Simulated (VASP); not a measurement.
# The crystal structure of ErAs

ErAs (space group I4/mmm, No. 139); a = 4.028 Å and c = 5.760 Å. The picture shows the structure after relaxing cell and atoms with LDA+U in VASP.

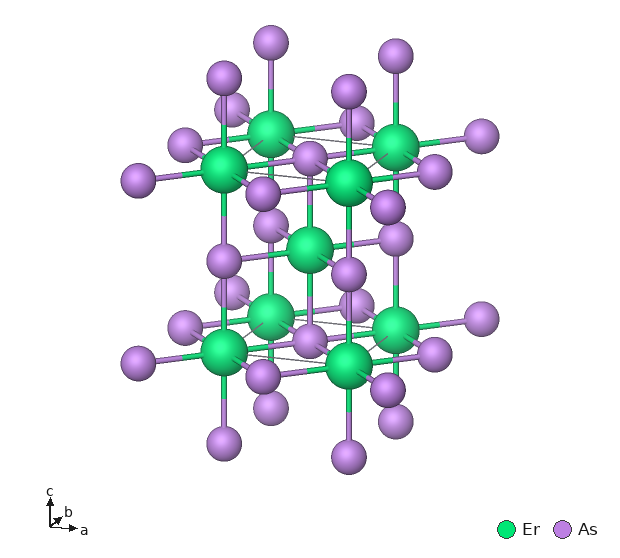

Atoms beyond the cell are drawn where they complete the neighbours of those inside.

Around each Er lie six As, at the corners of an octahedron, 2.85–2.88 Å away. The ErAs₆ octahedra share edges and corners with one another. Each As is bound to six Er. Taken together, the bonds run through the whole crystal in three dimensions.

With 2 formula units in a cell of 93.4 Å³ the density is 8.61 g/cm³. The relaxed cell's volume is 0.8 % smaller than the measured one.

Measured cost: 15 min on 4 MPI ranks of AMD EPYC 7R43 (Zen 3), shared host (VASP, cell relaxation, LDA+U, spin-polarised, ErAs, 4 atoms, k-mesh 5×5×4, cutoff 460 eV).
